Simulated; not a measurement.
**C2H10GeN2: one molecule under many settings**

Aim: run C2H10GeN2 under a spread of inputs, and see what each costs and gives.

The runs use an electronic-structure code, Gaussian basis; the settings change from run to run.

## (1) The geometry

The structure was relaxed beforehand with PBE0-D4 in a triple-zeta def2 set.

SMILES `[CH3][Ge]([CH3])([NH2])[NH2]`, 15 atoms, charge 0, spin multiplicity 1.

Atoms are counted from 1 here; the program's logs count them from 0.

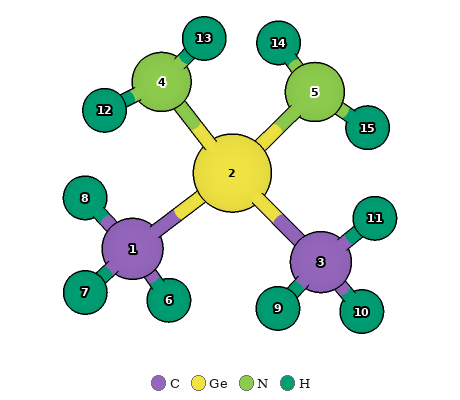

The structure; carbon purple, germanium yellow, nitrogen green, hydrogen teal; atoms are numbered from 1 in the order of the file.

## (2) CAM-B3LYP/def2-TZVPP

This run has D4 dispersion.

in.yaml

```yaml
crystal:
  periodic: [false, false, false]
  atoms:
    - {symbol: C, position_ang: [-1.763699, -0.557538, 0.159543]}
    - {symbol: Ge, position_ang: [0.041236, 0.178387, 0.024486]}
    - {symbol: C, position_ang: [1.344508, -1.221349, -0.375318]}
    - {symbol: N, position_ang: [0.318540, 1.114175, 1.583906]}
    - {symbol: N, position_ang: [0.287990, 1.473677, -1.258376]}
    - {symbol: H, position_ang: [-2.044176, -1.054739, -0.770822]}
    - {symbol: H, position_ang: [-1.826603, -1.288444, 0.968979]}
    - {symbol: H, position_ang: [-2.478289, 0.242575, 0.358514]}
    - {symbol: H, position_ang: [1.327707, -1.991231, 0.398280]}
    - {symbol: H, position_ang: [1.123855, -1.696536, -1.333900]}
    - {symbol: H, position_ang: [2.347305, -0.794085, -0.422776]}
    - {symbol: H, position_ang: [0.108943, 0.613236, 2.435393]}
    - {symbol: H, position_ang: [1.235623, 1.530812, 1.663967]}
    - {symbol: H, position_ang: [-0.347380, 2.256386, -1.189742]}
    - {symbol: H, position_ang: [0.302440, 1.143973, -2.212834]}
basis:
  gaussian: {orbitals: def2-TZVPP}
hamiltonian: {xc: {name: CAM-B3LYP}, dispersion: d4}
```

The run is started by

```sh
$ dft run in.yaml --threads 4 --pin off --events-out ev --progress --plain --max-ram 11315MiB
```

Output:

```text
Functional definition: CAM-B3LYP
  name "CAM-B3LYP"
  cite "Yanai, Tew & Handy, Chem. Phys. Lett. 393, 51 (2004) doi:10.1016/j.cplett.2004.06.011"
  cite "Iikura, Tsuneda, Yanai & Hirao, J. Chem. Phys. 115, 3540 (2001) doi:10.1063/1.1383587"
  cite "Becke, Phys. Rev. A 38, 3098 (1988) doi:10.1103/PhysRevA.38.3098"
  cite "Lee, Yang & Parr, Phys. Rev. B 37, 785 (1988) doi:10.1103/PhysRevB.37.785"
  cite "Vosko, Wilk & Nusair, Can. J. Phys. 58, 1200 (1980) doi:10.1139/p80-159"
  parameter alpha = 0.19
  parameter beta = 0.46
  parameter omega = 0.33/bohr
  parameter ac = 0.81
  # Exact exchange under (alpha + beta erf(omega r))/r, Becke's under what is left of 1/r.
  exchange = (1 - alpha - beta)*b88_x + beta*b88_x_sr(omega) + alpha*exact_x + beta*exact_x_lr(omega)
  correlation = (1 - ac)*vwn5_c + ac*lyp_c
1649 factors; their error is unknown
447 factors; integrals over basis functions are off by at most 7.7e-6 eV
mean field evaluation 1: about -61724.0551 eV, gradient 9.2e1 eV
mean field evaluation 2: about -61721.4915 eV, gradient 9.8e1 eV
mean field evaluation 4: about -61739.5747 eV, gradient 2.9e0 eV
mean field evaluation 8: about -61739.5911 eV, gradient 3.8e-2 eV
mean field evaluation 16: about -61739.7831 eV, gradient 5.3e-5 eV
mean field -61739.78313416 eV, -2268.8951814524 hartree, gradient 5.3e-5 eV, S^2 0.000000; 0 other end points of the search recorded, 0 dependent functions left out
reference -61739.78328615 eV, -2268.8951870377 hartree; 34, 34 occupied and 278, 278 virtual orbitals, 1649 factors
Total energy: -61740.05146681 eV, -2268.9050424952 hartree
```

It took 6 s on 4 threads of Arm Neoverse V2, shared host; peak memory 0.92 GiB.

## (3) RPBE/cc-pVTZ-DK

Set apart from the defaults: atoms shaken by 0.03 Å, a grid of angular degree 11, D4 dispersion.

in.yaml

```yaml
crystal:
  periodic: [false, false, false]
  atoms:
    - {symbol: C, position_ang: [-1.738371, -0.535159, 0.148212]}
    - {symbol: Ge, position_ang: [0.059220, 0.237417, -0.021361]}
    - {symbol: C, position_ang: [1.333887, -1.220344, -0.346411]}
    - {symbol: N, position_ang: [0.360937, 1.109454, 1.605231]}
    - {symbol: N, position_ang: [0.276795, 1.422388, -1.242324]}
    - {symbol: H, position_ang: [-2.067925, -1.024923, -0.827408]}
    - {symbol: H, position_ang: [-1.818758, -1.270308, 0.975486]}
    - {symbol: H, position_ang: [-2.512438, 0.226509, 0.397208]}
    - {symbol: H, position_ang: [1.379836, -1.986486, 0.380195]}
    - {symbol: H, position_ang: [1.122804, -1.676986, -1.365617]}
    - {symbol: H, position_ang: [2.346802, -0.782386, -0.408849]}
    - {symbol: H, position_ang: [0.062909, 0.641184, 2.434886]}
    - {symbol: H, position_ang: [1.259193, 1.527046, 1.598293]}
    - {symbol: H, position_ang: [-0.393842, 2.271020, -1.125186]}
    - {symbol: H, position_ang: [0.319602, 1.105367, -2.195994]}
basis:
  gaussian: {orbitals: cc-pVTZ-DK, final_grid: {core_spheres: 5, valence_spheres: 4, degree: 11}}
hamiltonian: {xc: {name: RPBE}, dispersion: d4}
output: {forces: true}
```

Same command.

Output:

```text
Functional definition: RPBE
  name "RPBE"
  cite "Hammer, Hansen & Nørskov, Phys. Rev. B 59, 7413 (1999) doi:10.1103/PhysRevB.59.7413"
  cite "Perdew, Burke & Ernzerhof, Phys. Rev. Lett. 77, 3865 (1996) doi:10.1103/PhysRevLett.77.3865"
  parameter kappa = 0.804
  parameter beta = 0.06672455060314922
  exchange = rpbe_x(kappa = kappa, mu = beta*pi^2/3)
  correlation = pbe_c(beta = beta)
1659 factors; their error is unknown
mean field evaluation 1: about -62304.6317 eV, gradient 1.2e2 eV
mean field evaluation 2: about -62245.6399 eV, gradient 1.8e2 eV
mean field evaluation 4: about -62331.6327 eV, gradient 2.1e1 eV
mean field evaluation 8: about -62332.5866 eV, gradient 2.0e-1 eV
mean field evaluation 16: about -62332.6125 eV, gradient 3.7e-3 eV
mean field -62332.61247105 eV, -2290.6812577490 hartree, gradient 5.4e-5 eV, S^2 0.000000; 0 other end points of the search recorded, 0 dependent functions left out
the calculation of the forces begins
reference -62332.61248669 eV, -2290.6812583237 hartree; 34, 34 occupied and 269, 269 virtual orbitals, 1659 factors
Total energy: -62333.66101806 eV, -2290.7197911407 hartree
Relativity: scalar
Atom 0 at    -1.738371    -0.535159     0.148212 Å, force    -1.275441    -0.222348    -0.557644 eV/Å
Atom 1 at     0.059220     0.237417    -0.021361 Å, force    -0.534078    -3.088102     3.460292 eV/Å
Atom 2 at     1.333887    -1.220344    -0.346411 Å, force     0.370278     0.884854    -2.185046 eV/Å
Atom 3 at     0.360937     1.109454     1.605231 Å, force    -1.342725     0.038303    -1.691738 eV/Å
Atom 4 at     0.276795     1.422388    -1.242324 Å, force    -0.838344     4.589271    -1.609488 eV/Å
Atom 5 at    -2.067925    -1.024923    -0.827408 Å, force     0.499022     0.439411     1.004242 eV/Å
Atom 6 at    -1.818758    -1.270308     0.975486 Å, force     0.242533    -0.039535    -0.295983 eV/Å
Atom 7 at    -2.512438     0.226509     0.397208 Å, force     0.399878    -0.149379    -0.210517 eV/Å
Atom 8 at     1.379836    -1.986486     0.380195 Å, force    -0.299536    -1.054885     0.992144 eV/Å
Atom 9 at     1.122804    -1.676986    -1.365617 Å, force     0.121612     0.297910     0.931642 eV/Å
Atom 10 at     2.346802    -0.782386    -0.408849 Å, force    -0.067402    -0.039807    -0.066722 eV/Å
Atom 11 at     0.062909     0.641184     2.434886 Å, force     0.268221    -0.271376     0.682059 eV/Å
Atom 12 at     1.259193     1.527046     1.598293 Å, force     1.119923     0.439528     0.671120 eV/Å
Atom 13 at    -0.393842     2.271020    -1.125186 Å, force     1.507394    -1.832109    -0.633995 eV/Å
Atom 14 at     0.319602     1.105367    -2.195994 Å, force    -0.171336     0.008265    -0.490368 eV/Å
Dipole moment:    -0.028865    -0.068356    -0.132240 e Å
```

Wall time 3.3 s (4 threads of Arm Neoverse V2, shared host).

Largest force 4.935 eV/Å, dipole 0.73 D.

## (4) B3LYP/def2-mTZVP

Options: atoms shaken by 0.15 Å, the search for lower states set to off.

in.yaml

```yaml
crystal:
  periodic: [false, false, false]
  atoms:
    - {symbol: C, position_ang: [-1.603658, -0.610717, 0.171116]}
    - {symbol: Ge, position_ang: [-0.011943, 0.161210, -0.032256]}
    - {symbol: C, position_ang: [1.217360, -1.126651, -0.057077]}
    - {symbol: N, position_ang: [0.233891, 1.043636, 1.431889]}
    - {symbol: N, position_ang: [-0.013414, 1.263792, -1.427155]}
    - {symbol: H, position_ang: [-1.965013, -0.998456, -0.935468]}
    - {symbol: H, position_ang: [-1.948012, -1.202637, 1.116533]}
    - {symbol: H, position_ang: [-2.520815, 0.165276, 0.444364]}
    - {symbol: H, position_ang: [1.264311, -2.041740, 0.521649]}
    - {symbol: H, position_ang: [1.089298, -1.817017, -1.164604]}
    - {symbol: H, position_ang: [2.324851, -0.786812, -0.447710]}
    - {symbol: H, position_ang: [0.186157, 0.459844, 2.403065]}
    - {symbol: H, position_ang: [1.095798, 1.331483, 1.533521]}
    - {symbol: H, position_ang: [-0.420577, 2.163116, -1.382584]}
    - {symbol: H, position_ang: [0.568230, 0.897300, -2.251609]}
basis:
  gaussian: {orbitals: def2-mTZVP}
hamiltonian: {xc: {name: B3LYP}}
scf: {lower_state_search: off}
```

The command is unchanged.

Output:

```text
Functional definition: B3LYP
  name "B3LYP"
  cite "Stephens, Devlin, Chabalowski & Frisch, J. Phys. Chem. 98, 11623 (1994) doi:10.1021/j100096a001"
  cite "Becke, Phys. Rev. A 38, 3098 (1988) doi:10.1103/PhysRevA.38.3098"
  cite "Lee, Yang & Parr, Phys. Rev. B 37, 785 (1988) doi:10.1103/PhysRevB.37.785"
  cite "Vosko, Wilk & Nusair, Can. J. Phys. 58, 1200 (1980) doi:10.1139/p80-159"
  parameter a0 = 0.2
  parameter ax = 0.72
  parameter ac = 0.81
  exchange = (1 - a0 - ax)*slater_x + ax*b88_x + a0*exact_x
  correlation = (1 - ac)*vwn_rpa_c + ac*lyp_c
these checks for a lower state are left out or cut short: stability, starts, cluster_reference, orbital_swaps, neighbouring_geometries, increment
1468 factors; their error is unknown
mean field evaluation 1: about -61711.6574 eV, gradient 1.1e2 eV
mean field evaluation 2: about -61677.1164 eV, gradient 1.5e2 eV
mean field evaluation 4: about -61735.0032 eV, gradient 1.2e1 eV
mean field evaluation 8: about -61735.2597 eV, gradient 1.8e-1 eV
mean field evaluation 16: about -61735.3848 eV, gradient 1.2e-4 eV
mean field -61735.38476762 eV, -2268.7335444634 hartree, gradient 3.7e-6 eV, S^2 0.000000; 0 other end points of the search recorded, 0 dependent functions left out
reference -61735.38508035 eV, -2268.7335559560 hartree; 34, 34 occupied and 108, 108 virtual orbitals, 1468 factors
Total energy: -61735.38508035 eV, -2268.7335559560 hartree
Checks for a lower state left out: stability, starts, cluster_reference, orbital_swaps, neighbouring_geometries, increment
```

Run time: 1.5 s. Hardware: 4 threads of Arm Neoverse V2, shared host.

## (5) PBE/ANO-RCC-VTZP

Options: atoms shaken by 0.15 Å.

in.yaml

```yaml
crystal:
  periodic: [false, false, false]
  atoms:
    - {symbol: C, position_ang: [-1.438146, -0.458172, 0.037095]}
    - {symbol: Ge, position_ang: [0.313949, -0.011778, -0.093505]}
    - {symbol: C, position_ang: [1.315570, -1.215821, -0.352702]}
    - {symbol: N, position_ang: [0.465023, 1.052655, 1.537623]}
    - {symbol: N, position_ang: [0.192281, 1.272786, -1.389055]}
    - {symbol: H, position_ang: [-1.979572, -1.096009, -0.909262]}
    - {symbol: H, position_ang: [-1.729665, -1.086910, 0.980302]}
    - {symbol: H, position_ang: [-2.500127, 0.306172, 0.381628]}
    - {symbol: H, position_ang: [1.701114, -2.118982, 0.318498]}
    - {symbol: H, position_ang: [1.414828, -1.699839, -1.298448]}
    - {symbol: H, position_ang: [2.191242, -0.658773, -0.233865]}
    - {symbol: H, position_ang: [0.118777, 0.841142, 2.211913]}
    - {symbol: H, position_ang: [1.298499, 1.402419, 1.520887]}
    - {symbol: H, position_ang: [-0.508424, 2.254999, -0.768430]}
    - {symbol: H, position_ang: [0.389852, 1.147515, -1.868957]}
basis:
  gaussian: {orbitals: ANO-RCC-VTZP}
hamiltonian: {xc: {name: PBE}}
```

Same command.

Output:

```text
Functional definition: PBE
  name "PBE"
  cite "Perdew, Burke & Ernzerhof, Phys. Rev. Lett. 77, 3865 (1996) doi:10.1103/PhysRevLett.77.3865"
  parent pbe
  parameter kappa = 0.804
  parameter beta = 0.06672455060314922
  exchange = pbe_x(kappa = kappa, mu = beta*pi^2/3)
  correlation = pbe_c(beta = beta)
1933 factors; their error is unknown
mean field evaluation 1: about -62247.7883 eV, gradient 1.6e2 eV
mean field evaluation 2: about -62055.1552 eV, gradient 2.5e2 eV
mean field evaluation 4: about -62292.1062 eV, gradient 3.5e1 eV
mean field evaluation 8: about -62294.1634 eV, gradient 5.9e-1 eV
mean field evaluation 16: about -62294.1102 eV, gradient 4.6e-3 eV
mean field -62294.11016725 eV, -2289.2663241819 hartree, gradient 5.9e-5 eV, S^2 0.000000; 0 other end points of the search recorded, 0 dependent functions left out
reference -62294.11026714 eV, -2289.2663278529 hartree; 34, 34 occupied and 269, 269 virtual orbitals, 1933 factors
Total energy: -62294.11026714 eV, -2289.2663278529 hartree
Relativity: scalar
```

It took 10 s on 4 threads of Arm Neoverse V2, shared host; peak memory 0.69 GiB.

## (6) SPW92/aug-pcseg-2

Set apart from the defaults: charge -1, multiplicity 2, restricted open-shell orbitals.

in.yaml

```yaml
crystal:
  periodic: [false, false, false]
  atoms:
    - {symbol: C, position_ang: [-1.763699, -0.557538, 0.159543]}
    - {symbol: Ge, position_ang: [0.041236, 0.178387, 0.024486]}
    - {symbol: C, position_ang: [1.344508, -1.221349, -0.375318]}
    - {symbol: N, position_ang: [0.318540, 1.114175, 1.583906]}
    - {symbol: N, position_ang: [0.287990, 1.473677, -1.258376]}
    - {symbol: H, position_ang: [-2.044176, -1.054739, -0.770822]}
    - {symbol: H, position_ang: [-1.826603, -1.288444, 0.968979]}
    - {symbol: H, position_ang: [-2.478289, 0.242575, 0.358514]}
    - {symbol: H, position_ang: [1.327707, -1.991231, 0.398280]}
    - {symbol: H, position_ang: [1.123855, -1.696536, -1.333900]}
    - {symbol: H, position_ang: [2.347305, -0.794085, -0.422776]}
    - {symbol: H, position_ang: [0.108943, 0.613236, 2.435393]}
    - {symbol: H, position_ang: [1.235623, 1.530812, 1.663967]}
    - {symbol: H, position_ang: [-0.347380, 2.256386, -1.189742]}
    - {symbol: H, position_ang: [0.302440, 1.143973, -2.212834]}
basis:
  gaussian: {orbitals: aug-pcseg-2}
total_charge: -1
magnetization: {spin_polarized: false, initial_magnetization: 1}
hamiltonian: {xc: {name: SPW92}}
output: {forces: true}
```

Same command.

Output:

```text
Functional definition: SPW92
  name "SPW92"
  cite "Dirac, Proc. Camb. Phil. Soc. 26, 376 (1930) doi:10.1017/S0305004100016108"
  cite "Slater, Phys. Rev. 81, 385 (1951) doi:10.1103/PhysRev.81.385"
  cite "Perdew & Wang, Phys. Rev. B 45, 13244 (1992) doi:10.1103/PhysRevB.45.13244"
  exchange = slater_x
  correlation = pw_c
1823 factors; their error is unknown
mean field evaluation 1: about -61581.5327 eV, gradient 1.1e2 eV
mean field evaluation 2: about -61430.5682 eV, gradient 2.1e2 eV
mean field evaluation 4: about -61607.5563 eV, gradient 1.8e1 eV
mean field evaluation 8: about -61608.7041 eV, gradient 2.9e-1 eV
mean field evaluation 16: about -61608.6279 eV, gradient 1.0e-2 eV
mean field evaluation 32: about -61475.3253 eV, gradient 1.6e2 eV
mean field evaluation 64: about -61608.2220 eV, gradient 1.4e-1 eV
mean field evaluation 96: about -61543.0207 eV, gradient 1.0e2 eV
mean field -61608.62789376 eV, -2264.0753152679 hartree, gradient 1.1e-5 eV, S^2 0.750000; 10 other end points of the search recorded, 0 dependent functions left out
the calculation of the forces begins
reference -61608.62792397 eV, -2264.0753163779 hartree; 35, 34 occupied and 438, 439 virtual orbitals, 1823 factors
Total energy: -61608.62792397 eV, -2264.0753163779 hartree
Atom 0 at    -1.763699    -0.557538     0.159543 Å, force     0.424290     0.198416    -0.013382 eV/Å
Atom 1 at     0.041236     0.178387     0.024486 Å, force    -0.040314    -0.171577    -0.021387 eV/Å
Atom 2 at     1.344508    -1.221349    -0.375318 Å, force    -0.294212     0.355315     0.082058 eV/Å
Atom 3 at     0.318540     1.114175     1.583906 Å, force    -0.393965     0.083214    -0.615875 eV/Å
Atom 4 at     0.287990     1.473677    -1.258376 Å, force     0.356380    -0.243254     0.595984 eV/Å
Atom 5 at    -2.044176    -1.054739    -0.770822 Å, force    -0.031408    -0.144003    -0.326934 eV/Å
Atom 6 at    -1.826603    -1.288444     0.968979 Å, force     0.036455    -0.236135     0.291251 eV/Å
Atom 7 at    -2.478289     0.242575     0.358514 Å, force    -0.188546     0.280427     0.060004 eV/Å
Atom 8 at     1.327707    -1.991231     0.398280 Å, force    -0.052644    -0.214457     0.282609 eV/Å
Atom 9 at     1.123855    -1.696536    -1.333900 Å, force    -0.120628    -0.121623    -0.335450 eV/Å
Atom 10 at     2.347305    -0.794085    -0.422776 Å, force     0.295429     0.174664    -0.003768 eV/Å
Atom 11 at     0.108943     0.613236     2.435393 Å, force    -0.163381    -0.342510     0.486020 eV/Å
Atom 12 at     1.235623     1.530812     1.663967 Å, force     0.513446     0.220216     0.005663 eV/Å
Atom 13 at    -0.347380     2.256386    -1.189742 Å, force    -0.363571     0.417816     0.073423 eV/Å
Atom 14 at     0.302440     1.143973    -2.212834 Å, force     0.022668    -0.256510    -0.560215 eV/Å
Dipole moment:     0.071302     0.303479     0.037590 e Å
```

It took 95 s on 4 threads of Arm Neoverse V2, shared host; peak memory 3.5 GiB.

Largest force 0.736 eV/Å.

## (7) wB97/cc-pVDZ

Set apart from the defaults: density fitting with def2-universal-jkfit, finite nuclei.

Changes to in.yaml since step 6:

```diff
@@ -19,6 +19,4 @@
 basis:
-  gaussian: {orbitals: aug-pcseg-2}
-total_charge: -1
-magnetization: {spin_polarized: false, initial_magnetization: 1}
-hamiltonian: {xc: {name: SPW92}}
+  gaussian: {orbitals: cc-pVDZ, fitting: {mean_field: def2-universal-jkfit}, nuclear_model: gaussian}
+hamiltonian: {xc: {name: wB97}}
 output: {forces: true}
```

Launched as before.

Output:

```text
Functional definition: wB97
  name "wB97"
  cite "Chai & Head-Gordon, J. Chem. Phys. 128, 084106 (2008) doi:10.1063/1.2834918"
  cite "Becke, J. Chem. Phys. 107, 8554 (1997) doi:10.1063/1.475007"
  parameter omega = 0.4/bohr
  parameter cx1 = 1.13116
  parameter cx2 = -2.74915
  parameter cx3 = 12.0900
  parameter cx4 = -5.71642
  parameter css1 = -2.55352
  parameter css2 = 11.8926
  parameter css3 = -26.9452
  parameter css4 = 17.0927
  parameter cos1 = 3.99051
  parameter cos2 = -17.0066
  parameter cos3 = 1.07292
  parameter cos4 = 8.88211
  # The coefficients of nought are those of the uniform gas.
  exchange = spin_sum(e_x_unif_sr(omega)*poly(b97_u_x, 1, cx1, cx2, cx3, cx4)) + exact_x_lr(omega)
  correlation = spin_sum(e_c_pw_same_spin*poly(b97_u_same, 1, css1, css2, css3, css4))
      + integral(e_c_pw_opposite_spin*poly(b97_u_opposite, 1, cos1, cos2, cos3, cos4))
750 factors; integrals over basis functions are off by at most 2.5e-1 eV
750 factors; integrals over basis functions are off by at most 1.5e-6 eV
mean field evaluation 1: about -61731.2103 eV, gradient 6.0e1 eV
mean field evaluation 2: about -61734.1727 eV, gradient 4.8e1 eV
mean field evaluation 4: about -61738.8137 eV, gradient 1.5e0 eV
mean field evaluation 8: about -61738.8252 eV, gradient 3.5e-2 eV
mean field -61738.82521490 eV, -2268.8599785689 hartree, gradient 3.4e-5 eV, S^2 0.000000; 0 other end points of the search recorded, 0 dependent functions left out
the calculation of the forces begins
reference -61738.82520434 eV, -2268.8599781809 hartree; 34, 34 occupied and 99, 99 virtual orbitals, 750 factors
Total energy: -61738.82520434 eV, -2268.8599781809 hartree
Atom 0 at    -1.763699    -0.557538     0.159543 Å, force     0.477968     0.180325    -0.061659 eV/Å
Atom 1 at     0.041236     0.178387     0.024486 Å, force    -0.034683    -0.147568    -0.018442 eV/Å
Atom 2 at     1.344508    -1.221349    -0.375318 Å, force    -0.352918     0.351986     0.127706 eV/Å
Atom 3 at     0.318540     1.114175     1.583906 Å, force    -0.316013     0.137533    -0.261138 eV/Å
Atom 4 at     0.287990     1.473677    -1.258376 Å, force     0.329587    -0.079740     0.268276 eV/Å
Atom 5 at    -2.044176    -1.054739    -0.770822 Å, force    -0.110407    -0.179706    -0.307158 eV/Å
Atom 6 at    -1.826603    -1.288444     0.968979 Å, force    -0.028170    -0.242586     0.266473 eV/Å
Atom 7 at    -2.478289     0.242575     0.358514 Å, force    -0.253487     0.260149     0.072917 eV/Å
Atom 8 at     1.327707    -1.991231     0.398280 Å, force     0.003624    -0.275549     0.250832 eV/Å
Atom 9 at     1.123855    -1.696536    -1.333900 Å, force    -0.066843    -0.161309    -0.316408 eV/Å
Atom 10 at     2.347305    -0.794085    -0.422776 Å, force     0.345475     0.131548    -0.024531 eV/Å
Atom 11 at     0.108943     0.613236     2.435393 Å, force    -0.015786    -0.191200     0.306997 eV/Å
Atom 12 at     1.235623     1.530812     1.663967 Å, force     0.338253     0.083740     0.056473 eV/Å
Atom 13 at    -0.347380     2.256386    -1.189742 Å, force    -0.263558     0.234214    -0.017074 eV/Å
Atom 14 at     0.302440     1.143973    -2.212834 Å, force    -0.053041    -0.101835    -0.343265 eV/Å
Dipole moment:    -0.050921    -0.216766    -0.026857 e Å
```

Run time: 5.5 s. Hardware: 4 threads of Arm Neoverse V2, shared host.

Largest force 0.515 eV/Å, dipole 1.08 D.

(Part 1 of 2 ends here.)
